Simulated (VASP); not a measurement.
# MnAs: free energy less that at the narrowest width against fermi-Dirac width σ, fitted and tested on a withheld row

The database entry behind the starting cell differs from later determinations by our own check (0.1 to 0.3 % short, probably kX units), so it need not match the best structure at ambient conditions.

System: MnAs, 2 Mn and 2 As in the cell. From the study “MnAs: accuracy against cost in the precision settings and smearing”.

Method: convergence of r2SCAN results with the smearing; plane waves and PAW (VASP 6.6.1). The fastest converged run is PREC = Low, at 95 s against 2.3 min; on a shared host such times are rough.

One cell and one 8×8×5 mesh.

The table, with one value held back:

| Fermi-Dirac width σ (eV) | free energy less that at the narrowest width (meV/atom) |
| --- | --- |
| 0.01 | 0.0 |
| 0.05 | -1.4 |
| 0.1 | -5.9 |
| 0.2 | ? |
| 0.5 | -198.6 |

What free energy less that at the narrowest width should the row at fermi-Dirac width σ = 0.2 eV hold? Fit a suitable law to the other rows.

**Law.** In a metal whose density of states N is smooth at the Fermi level, smearing lowers the free energy by π² N σ²/6; the slope and curvature of N add a term in σ⁴, so the fit is a parabola in s = σ². In symbols, F = c0 + c1 s + c2 s², with free energy less that at the narrowest width in meV/atom.

**Fit.** Least squares on 4 rows gives c0 = 0.065924, c1 = -588.093 and c2 = -826.284.

| Fermi-Dirac width σ (eV) | s | computed | fit | computed − fit |
| --- | --- | --- | --- | --- |
| 0.01 | 1.000e-4 | 0.0 | 0.01 | -0.01 |
| 0.05 | 0.0025 | -1.4 | -1.41 | 0.01 |
| 0.1 | 0.01 | -5.9 | -5.90 | 0.00 |
| 0.5 | 0.25 | -198.6 | -198.60 | 0.00 |

The linear term gives N = 0.36 states per eV and atom, an average over the width; on a finite mesh the narrowest widths see single levels, not a smooth N.

**Prediction.** At fermi-Dirac width σ = 0.2 eV, s = 0.04, so the law predicts -24.78 meV/atom. The computed value is -26.1 meV/atom, 1.32 below the prediction. The row lies between fitted rows, so this is an interpolation.

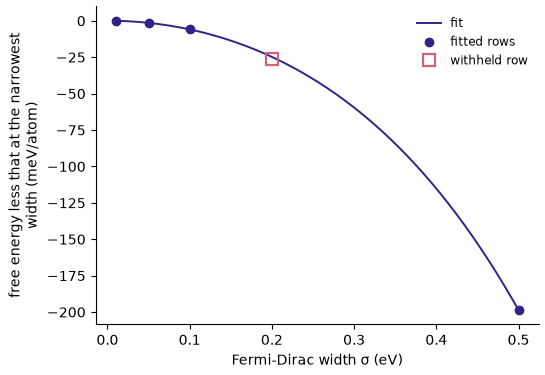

The rows, the fitted law and the withheld row.

Measured cost of this study's runs, whether or not they are used above (VASP, SCF, r2SCAN, spin-polarised, MnAs, 4 atoms, k-mesh 8×8×5, cutoff 400 eV): 19 runs, 95 s to 3 min each, on 4 MPI ranks of Intel Xeon 6975P-C (Granite Rapids), shared host.

[Hosts, paths, dates, database ids (printed as entryN), source tags and the programs' standing remarks are cut or masked in the printed files.]

[A measured line is paired with the nearest computed mode of its activity, which favours agreement.]

[In band tables of VASP the shares of atoms and orbitals are scaled to a sum of 1 inside the atoms' spheres.]
